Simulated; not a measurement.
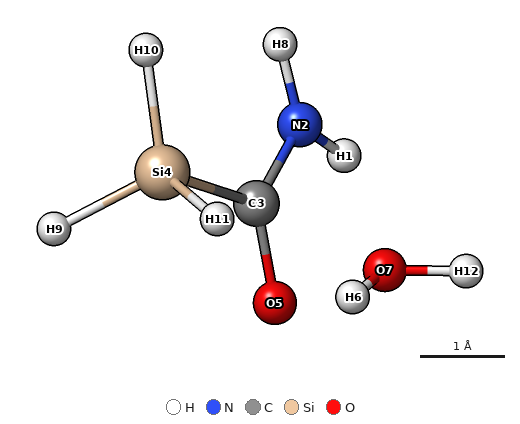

**Figure 1.** The input geometry (ball-and-stick view, seen at a tilt; atoms are numbered from 1 in the order of the input). Bond lengths as drawn: C–N 1.35 Å, C–O 1.23 Å, C–Si 1.91 Å, H–N 0.96 to 1.01 Å, H–O 0.84 to 0.97 Å and H–Si 1.48 to 1.49 Å.

## CH7NO2Si: geometry relaxation

CH7NO2Si, computed with RKS PBE0-D4/def2-TZVP.

The geometry is a transition state displaced along its imaginary mode. The reaction was set up to form O5–H6 and H1–O7 and to break H1–N2 and H6–O7 (atoms counted from 1 in the order of the input); sticks are drawn by distance alone. Figures and captions count atoms from 1; the log counts them from 0 in places.

## The input
```yaml
crystal:
  periodic: [false, false, false]
  atoms:
    - {symbol: H, position_ang: [-0.789817, 1.449024, -0.437758]}
    - {symbol: N, position_ang: [-0.720985, 0.826924, 0.290150]}
    - {symbol: C, position_ang: [0.068913, -0.223119, -0.000141]}
    - {symbol: Si, position_ang: [0.413581, -1.667399, 1.200598]}
    - {symbol: O, position_ang: [0.631715, -0.323399, -1.083653]}
    - {symbol: H, position_ang: [0.139474, 0.996770, -1.783011]}
    - {symbol: O, position_ang: [-0.309892, 1.688037, -1.916094]}
    - {symbol: H, position_ang: [-1.153608, 0.830521, 1.206430]}
    - {symbol: H, position_ang: [-0.059149, -2.914362, 0.551855]}
    - {symbol: H, position_ang: [-0.294579, -1.451879, 2.487968]}
    - {symbol: H, position_ang: [1.878951, -1.730237, 1.420580]}
    - {symbol: H, position_ang: [0.195197, 2.519219, -1.936925]}
basis:
  gaussian: {orbitals: def2-TZVP}
hamiltonian: {xc: pbe0, dispersion: d4}
relax: {f_tol: 0.005, max_steps: 200}
```

Run as:
```bash
dft run in.yaml --threads 8 --pin off --events-out ev --progress --plain --max-ram 19148MiB
```

## Output
```
Functional definition: PBE0
  name "PBE0"
  cite "Adamo & Barone, J. Chem. Phys. 110, 6158 (1999) doi:10.1063/1.478522"
  cite "Perdew, Burke & Ernzerhof, Phys. Rev. Lett. 77, 3865 (1996) doi:10.1103/PhysRevLett.77.3865"
  parent pbe
  parameter a = 0.25
  parameter kappa = 0.804
  parameter beta = 0.06672455060314922
  exchange = (1 - a)*pbe_x(kappa = kappa, mu = beta*pi^2/3) + a*exact_x
  correlation = pbe_c(beta = beta)
1213 factors; their error is unknown
mean field evaluation 1: about -14594.6226 eV, gradient 7.6e1 eV
mean field evaluation 2: about -14584.2613 eV, gradient 1.1e2 eV
mean field evaluation 4: about -14603.9118 eV, gradient 9.0e0 eV
mean field evaluation 8: about -14604.0590 eV, gradient 1.7e-1 eV
mean field evaluation 16: about -14604.1065 eV, gradient 4.0e-4 eV
mean field -14604.10645019 eV, -536.6910130255 hartree, gradient 2.5e-5 eV, S^2 0.000000; 0 other end points of the search recorded, 0 dependent functions left out
the calculation of the forces begins
reference -14604.10648234 eV, -536.6910142070 hartree; 25, 25 occupied and 178, 178 virtual orbitals, 1213 factors
relax step   1: F+E_penalty+E_count = -14604.29250749 eV  Δ(F+E_penalty+E_count) = +0.000e0 eV  max|allowed force component| = 1.131e1 eV/Å  Δτ_max = 0.0000 Å  (30 SCF iters, accepted)
these checks for a lower state are left out or cut short: starts, cluster_reference, orbital_swaps, neighbouring_geometries, increment
1213 factors; their error is unknown
mean field -14605.31919074 eV, -536.7355804188 hartree, gradient 1.5e-5 eV, S^2 0.000000; 0 other end points of the search recorded, 0 dependent functions left out
[... from here on the field's lines of each further geometry are left out, up to the last ...]
relax step   2: F+E_penalty+E_count = -14605.50063499 eV  Δ(F+E_penalty+E_count) = -1.208e0 eV  max|allowed force component| = 1.638e0 eV/Å  Δτ_max = 0.1943 Å  (32 SCF iters, accepted)
relax step   3: F+E_penalty+E_count = -14605.60580128 eV  Δ(F+E_penalty+E_count) = -1.052e-1 eV  max|allowed force component| = 6.036e-1 eV/Å  Δτ_max = 0.1493 Å  (32 SCF iters, accepted)
relax step   4: F+E_penalty+E_count = -14605.64053988 eV  Δ(F+E_penalty+E_count) = -3.474e-2 eV  max|allowed force component| = 5.637e-1 eV/Å  Δτ_max = 0.2000 Å  (32 SCF iters, accepted)
relax step   5: F+E_penalty+E_count = -14605.61907177 eV  Δ(F+E_penalty+E_count) = +2.147e-2 eV  max|allowed force component| = 8.024e-1 eV/Å  Δτ_max = 0.1115 Å  (32 SCF iters, rejected (line search))
relax step   6: F+E_penalty+E_count = -14605.65756098 eV  Δ(F+E_penalty+E_count) = -1.702e-2 eV  max|allowed force component| = 2.131e-1 eV/Å  Δτ_max = 0.0558 Å  (32 SCF iters, accepted)
relax step   7: F+E_penalty+E_count = -14605.65646534 eV  Δ(F+E_penalty+E_count) = +1.096e-3 eV  max|allowed force component| = 3.737e-1 eV/Å  Δτ_max = 0.0635 Å  (33 SCF iters, rejected (line search))
relax step   8: F+E_penalty+E_count = -14605.66291782 eV  Δ(F+E_penalty+E_count) = -5.357e-3 eV  max|allowed force component| = 3.509e-2 eV/Å  Δτ_max = 0.0317 Å  (32 SCF iters, accepted)
relax step   9: F+E_penalty+E_count = -14605.66321993 eV  Δ(F+E_penalty+E_count) = -3.021e-4 eV  max|allowed force component| = 2.004e-2 eV/Å  Δτ_max = 0.0160 Å  (33 SCF iters, accepted)
relax step  10: F+E_penalty+E_count = -14605.66327090 eV  Δ(F+E_penalty+E_count) = -5.097e-5 eV  max|allowed force component| = 8.576e-3 eV/Å  Δτ_max = 0.0051 Å  (34 SCF iters, accepted)
relax step  11: F+E_penalty+E_count = -14605.66328020 eV  Δ(F+E_penalty+E_count) = -9.303e-6 eV  max|allowed force component| = 7.264e-3 eV/Å  Δτ_max = 0.0038 Å  (34 SCF iters, accepted)
the calculation of the forces begins
reference -14605.48649879 eV, -536.7417288763 hartree; 25, 25 occupied and 178, 178 virtual orbitals, 1213 factors
relax step  12: F+E_penalty+E_count = -14605.66328360 eV  Δ(F+E_penalty+E_count) = -3.400e-6 eV  max|allowed force component| = 4.091e-3 eV/Å  Δτ_max = 0.0025 Å  (34 SCF iters, accepted)
```

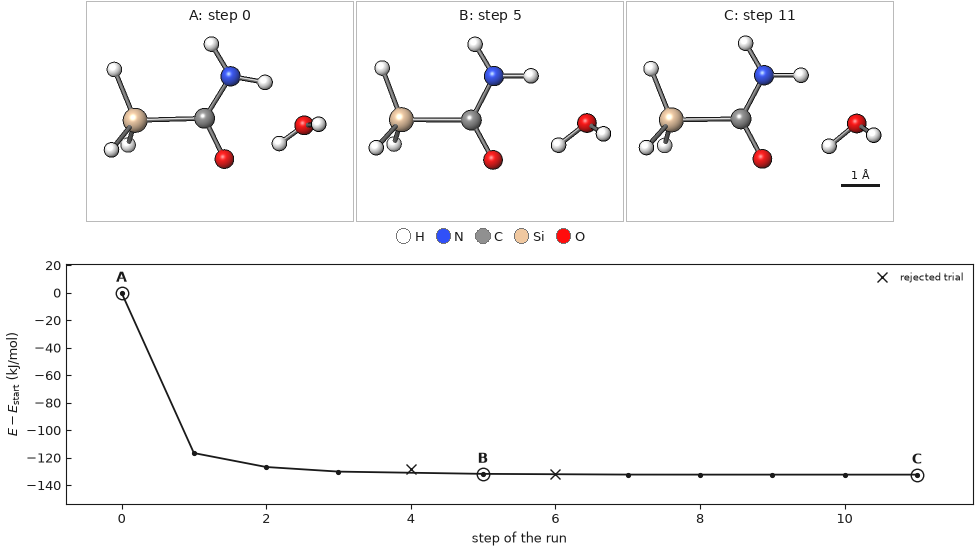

**Figure 2.** Frames of the relaxation (ball-and-stick view, seen at a tilt) above the curves, on which the letters mark them (the first geometry is step 0 here and step 1 in the log).

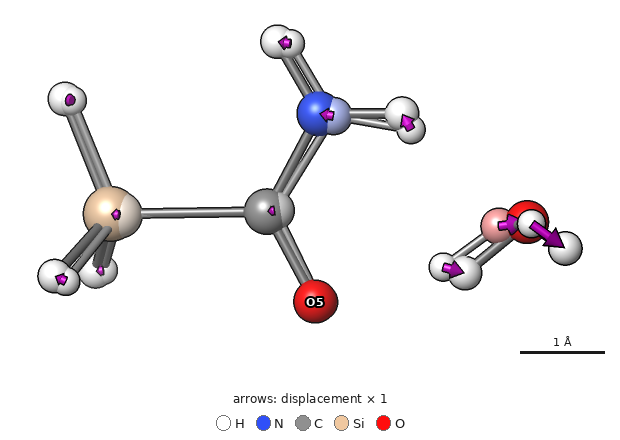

**Figure 3.** Start (faint) and end (solid) with the displacements as pink arrows, at true length (ball-and-stick view, seen at a tilt). The two geometries are laid on each other by the best rigid fit. After 11 geometry steps the energy has fallen by 132.3 kJ/mol. Largest force component: 11 eV/Å at the start, 0.0041 eV/Å at the end. The line search rejected the trial steps at points 4, 6 (counted from 0) and went back. The atom that moves furthest after the best rigid fit is H12 (0.50 Å). By element the largest moves are H 0.50 Å, O 0.36 Å, N 0.18 Å, Si 0.11 Å, C 0.10 Å. Among the contacts that change: H6–O7 0.835 → 0.977 Å, H1–N2 0.960 → 1.019 Å, O7–H12 0.973 → 0.959 Å, C3–Si4 1.910 → 1.920 Å. Among the angles that change: H1–N2–H8 130.7° → 120.5°, H6–O7–H12 115.5° → 106.1°, H1–N2–C3 112.6° → 118.7°. (Atoms are counted from 1 in the order of the input.)

```
1213 factors; their error is unknown
mean field -14605.48646559 eV, -536.7417276563 hartree, gradient 2.1e-5 eV, S^2 0.000000; 1 other end points of the search recorded, 0 dependent functions left out
the calculation of the forces begins
reference -14605.48649879 eV, -536.7417288763 hartree; 25, 25 occupied and 178, 178 virtual orbitals, 1213 factors
Total energy: -14605.66331680 eV, -536.7482268181 hartree
Atom 0 at    -0.854617     1.482492    -0.226992 Å, force     0.000348    -0.000308    -0.001275 eV/Å
Atom 1 at    -0.702133     0.715510     0.425743 Å, force     0.000535     0.000803     0.002197 eV/Å
Atom 2 at     0.106914    -0.291258     0.059057 Å, force    -0.004008    -0.002524    -0.004091 eV/Å
Atom 3 at     0.409813    -1.748949     1.271010 Å, force     0.002237     0.001172     0.001089 eV/Å
Atom 4 at     0.674164    -0.329458    -1.030302 Å, force     0.001894     0.001224     0.000315 eV/Å
Atom 5 at     0.144728     1.165823    -2.002373 Å, force     0.000490    -0.000303     0.000678 eV/Å
Atom 6 at    -0.360284     1.997025    -2.094594 Å, force    -0.001270     0.000010     0.000158 eV/Å
Atom 7 at    -1.159993     0.708730     1.318532 Å, force     0.000301     0.000049     0.000928 eV/Å
Atom 8 at    -0.038405    -2.992925     0.603215 Å, force    -0.000384     0.000704    -0.000635 eV/Å
Atom 9 at    -0.344656    -1.555365     2.540726 Å, force    -0.000580     0.000134    -0.000011 eV/Å
Atom 10 at     1.863222    -1.803516     1.553416 Å, force     0.000102    -0.001105     0.000994 eV/Å
Atom 11 at     0.261047     2.651991    -2.417440 Å, force     0.000335     0.000145    -0.000346 eV/Å
Dipole moment:    -0.056150     0.171902     0.534014 e Å
```

## Trajectory as extended XYZ (Å, eV, eV/Å), 9 of the 12 frames kept, from step=1 to step=12
```
12
Properties=species:S:1:pos:R:3:forces:R:3 step=1 energy=-14604.29251
H    -0.7898    1.4490   -0.4378   -0.9822   2.5658  -1.8874
N    -0.7210    0.8269    0.2902    0.4810  -3.4836   3.9698
C     0.0689   -0.2231   -0.0001   -0.2292  -0.0696   0.5822
Si    0.4136   -1.6674    1.2006   -0.0650   0.0305   0.0775
O     0.6317   -0.3234   -1.0837    0.7428  -0.9811  -0.2295
H     0.1395    0.9968   -1.7830    6.5702  -8.6820   1.1290
O    -0.3099    1.6880   -1.9161   -6.3640  11.3057  -3.0794
H    -1.1536    0.8305    1.2064    0.0030   0.3710  -0.5522
H    -0.0591   -2.9144    0.5519   -0.0137   0.0379   0.0194
H    -0.2946   -1.4519    2.4880   -0.0160  -0.0628   0.1206
H     1.8790   -1.7302    1.4206   -0.0344   0.0276   0.0084
H     0.1952    2.5192   -1.9369   -0.0926  -1.0594  -0.1583
12
Properties=species:S:1:pos:R:3:forces:R:3 step=2 energy=-14605.50064
H    -0.8219    1.4584   -0.4046   -0.4458   0.5518   0.1304
N    -0.7204    0.7773    0.3484    0.5988  -1.2227   0.3719
C     0.0775   -0.2597    0.0303   -0.1264   0.1281   0.0615
Si    0.4091   -1.6980    1.2419    0.0228  -0.0486   0.0470
O     0.6419   -0.3514   -1.0642    0.0548  -0.1314   0.0947
H     0.1688    1.0331   -1.8865    1.0192  -0.7199  -0.1047
O    -0.3358    1.8417   -2.0033   -1.0664   1.6382  -0.4443
H    -1.1542    0.7701    1.2544   -0.1582   0.3479  -0.1735
H    -0.0660   -2.9372    0.5833   -0.0003  -0.0037   0.0228
H    -0.2926   -1.5086    2.5412   -0.0120   0.0062   0.0138
H     1.8741   -1.7487    1.4585   -0.0094  -0.0140   0.0216
H     0.2191    2.6231   -2.0994    0.1230  -0.5318  -0.0412
12
Properties=species:S:1:pos:R:3:forces:R:3 step=4 energy=-14605.64054
H    -0.8810    1.4613   -0.1940   -0.0651  -0.0212   0.0676
N    -0.7106    0.6781    0.4362    0.0938   0.2444  -0.4089
C     0.1136   -0.3016    0.0223   -0.3425  -0.0550   0.5637
Si    0.4019   -1.7267    1.2650    0.1827  -0.2520  -0.0160
O     0.6607   -0.3248   -1.0713    0.1220   0.1090  -0.1476
H     0.1932    1.1917   -1.9500   -0.1397   0.0136  -0.1252
O    -0.3470    1.9929   -2.1149    0.0692  -0.1265   0.1457
H    -1.1524    0.6423    1.3373    0.0457  -0.0056  -0.0418
H    -0.0662   -2.9800    0.6290    0.0067  -0.0284   0.0180
H    -0.3350   -1.5023    2.5402   -0.0163   0.0453  -0.0371
H     1.8579   -1.7873    1.5333    0.0048  -0.0333   0.0241
H     0.2647    2.6565   -2.4330    0.0387   0.1095  -0.0425
12
Properties=species:S:1:pos:R:3:forces:R:3 step=5 energy=-14605.61907 accepted=F
H    -0.8732    1.4437   -0.2302    0.1088   0.0589  -0.0777
N    -0.6824    0.6806    0.4132   -0.6713   0.2552   0.8024
C     0.1327   -0.3033    0.0450    0.4086  -0.0792  -0.1657
Si    0.4199   -1.7677    1.2534   -0.0218   0.0515   0.0244
O     0.7135   -0.2719   -1.0310    0.3658  -0.3755  -0.5838
H     0.1561    1.1992   -2.0098    0.0159  -0.1080   0.0677
O    -0.3849    2.0056   -2.0942   -0.0517   0.0633  -0.0327
H    -1.1061    0.6709    1.3265   -0.0454   0.0232  -0.1596
H    -0.0814   -3.0387    0.6690    0.0600   0.1057  -0.0453
H    -0.3659   -1.4348    2.4581   -0.0909  -0.0894   0.2957
H     1.8601   -1.8695    1.6086   -0.0863   0.0222  -0.1061
H     0.2115    2.6860   -2.4086    0.0081   0.0722  -0.0193
12
Properties=species:S:1:pos:R:3:forces:R:3 step=7 energy=-14605.65647 accepted=F
H    -0.8685    1.4548   -0.2368    0.0398   0.0188  -0.0142
N    -0.7104    0.6867    0.4123   -0.0610  -0.0960   0.0496
C     0.1126   -0.3130    0.0496    0.1112   0.3737  -0.0270
Si    0.4079   -1.7480    1.2730    0.0061  -0.1215   0.0859
O     0.7172   -0.3185   -1.0196   -0.0581  -0.1202  -0.0744
H     0.1814    1.1960   -2.0215    0.0038  -0.0490   0.0696
O    -0.3548    2.0082   -2.0740   -0.0040   0.0517  -0.0610
H    -1.1706    0.6723    1.3045   -0.0194  -0.0068  -0.0415
H    -0.0880   -2.9955    0.6496   -0.0095  -0.0333  -0.0054
H    -0.3146   -1.4942    2.5496   -0.0188  -0.0213   0.0168
H     1.8624   -1.8382    1.5322    0.0220   0.0041  -0.0073
H     0.2251    2.6896   -2.4190   -0.0121  -0.0003   0.0088
12
Properties=species:S:1:pos:R:3:forces:R:3 step=8 energy=-14605.66292
H    -0.8599    1.4708   -0.2339   -0.0112   0.0019   0.0224
N    -0.7074    0.7028    0.4184    0.0011   0.0351  -0.0324
C     0.1111   -0.2956    0.0514    0.0107  -0.0047  -0.0093
Si    0.4115   -1.7471    1.2716    0.0054  -0.0106   0.0019
O     0.6806   -0.3247   -1.0372    0.0010  -0.0204   0.0208
H     0.1509    1.1738   -1.9973   -0.0020   0.0029  -0.0093
O    -0.3598    2.0019   -2.0901    0.0064   0.0005   0.0004
H    -1.1601    0.6952    1.3134   -0.0123   0.0037   0.0103
H    -0.0539   -2.9945    0.6219    0.0024   0.0009  -0.0040
H    -0.3362   -1.5303    2.5418    0.0020  -0.0028  -0.0024
H     1.8652   -1.8146    1.5492    0.0008   0.0003  -0.0022
H     0.2578    2.6625   -2.4092   -0.0043  -0.0069   0.0038
12
Properties=species:S:1:pos:R:3:forces:R:3 step=9 energy=-14605.66322
H    -0.8580    1.4776   -0.2312   -0.0052   0.0047   0.0030
N    -0.7064    0.7098    0.4207    0.0038   0.0001   0.0082
C     0.1070   -0.2938    0.0551   -0.0053  -0.0051   0.0200
Si    0.4111   -1.7475    1.2718   -0.0041  -0.0069   0.0012
O     0.6746   -0.3309   -1.0337    0.0104   0.0000  -0.0200
H     0.1470    1.1693   -2.0022    0.0010  -0.0045  -0.0001
O    -0.3591    2.0001   -2.0913   -0.0011   0.0017  -0.0024
H    -1.1581    0.7045    1.3168   -0.0036   0.0053  -0.0067
H    -0.0433   -2.9934    0.6115    0.0008   0.0010  -0.0014
H    -0.3409   -1.5456    2.5419    0.0022  -0.0001  -0.0008
H     1.8647   -1.8074    1.5520    0.0007   0.0029  -0.0008
H     0.2613    2.6573   -2.4113    0.0003   0.0008  -0.0002
12
Properties=species:S:1:pos:R:3:forces:R:3 step=11 energy=-14605.66328
H    -0.8555    1.4818   -0.2278    0.0001  -0.0007  -0.0008
N    -0.7033    0.7147    0.4249    0.0015  -0.0042   0.0010
C     0.1058   -0.2922    0.0582    0.0026   0.0073   0.0005
Si    0.4103   -1.7487    1.2713   -0.0020  -0.0009  -0.0019
O     0.6735   -0.3300   -1.0309   -0.0016  -0.0011   0.0002
H     0.1453    1.1664   -2.0020    0.0000   0.0009  -0.0005
O    -0.3596    1.9977   -2.0944   -0.0003  -0.0004   0.0006
H    -1.1608    0.7082    1.3179    0.0003  -0.0002  -0.0003
H    -0.0391   -2.9931    0.6049   -0.0001   0.0003   0.0005
H    -0.3430   -1.5536    2.5415    0.0001  -0.0003   0.0000
H     1.8640   -1.8039    1.5522   -0.0005   0.0006   0.0006
H     0.2622    2.6530   -2.4158   -0.0001  -0.0012   0.0000
12
Properties=species:S:1:pos:R:3:forces:R:3 step=12 energy=-14605.66328
H    -0.8546    1.4825   -0.2270    0.0003  -0.0003  -0.0013
N    -0.7021    0.7155    0.4257    0.0005   0.0008   0.0022
C     0.1069   -0.2913    0.0591   -0.0040  -0.0025  -0.0041
Si    0.4098   -1.7489    1.2710    0.0022   0.0012   0.0011
O     0.6742   -0.3295   -1.0303    0.0019   0.0012   0.0003
H     0.1447    1.1658   -2.0024    0.0005  -0.0003   0.0007
O    -0.3603    1.9970   -2.0946   -0.0013   0.0000   0.0002
H    -1.1600    0.7087    1.3185    0.0003   0.0000   0.0009
H    -0.0384   -2.9929    0.6032   -0.0004   0.0007  -0.0006
H    -0.3447   -1.5554    2.5407   -0.0006   0.0001   0.0000
H     1.8632   -1.8035    1.5534    0.0001  -0.0011   0.0010
H     0.2610    2.6520   -2.4174    0.0003   0.0001  -0.0003
```

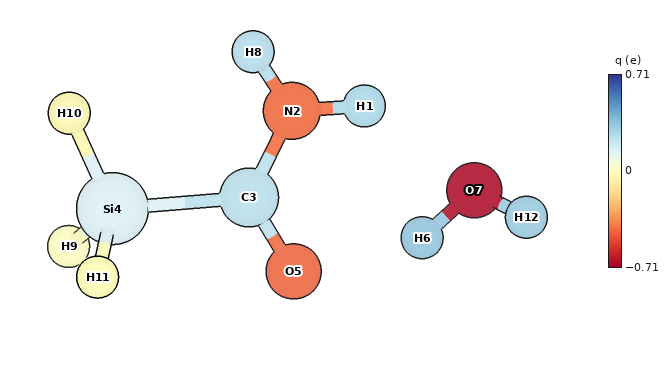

**Figure 4.** Mulliken charges, as the colour of each atom (ball-and-stick view, seen at a tilt; atoms are numbered from 1 in the order of the input; Mulliken charges depend strongly on the basis). By element: H −0.03 to +0.34, N −0.42, C +0.23, Si +0.14 and O −0.68 to −0.44 e.

## Results in brief

- outcome: converged
- total energy: −14605.6633 eV
- mean-field energy: −14605.4865 eV
- dispersion energy: −0.1768 eV
- SCF solution under orbital rotations: stable
- largest force (length of the vector) at the end: 0.006 eV/Å
- dipole moment: 2.71 D
- hardware: 8 threads of Intel Xeon, 63 GiB of memory available, shared host
- wall time: 13 s (CPU time 80 s)
- peak memory: 0.55 GiB
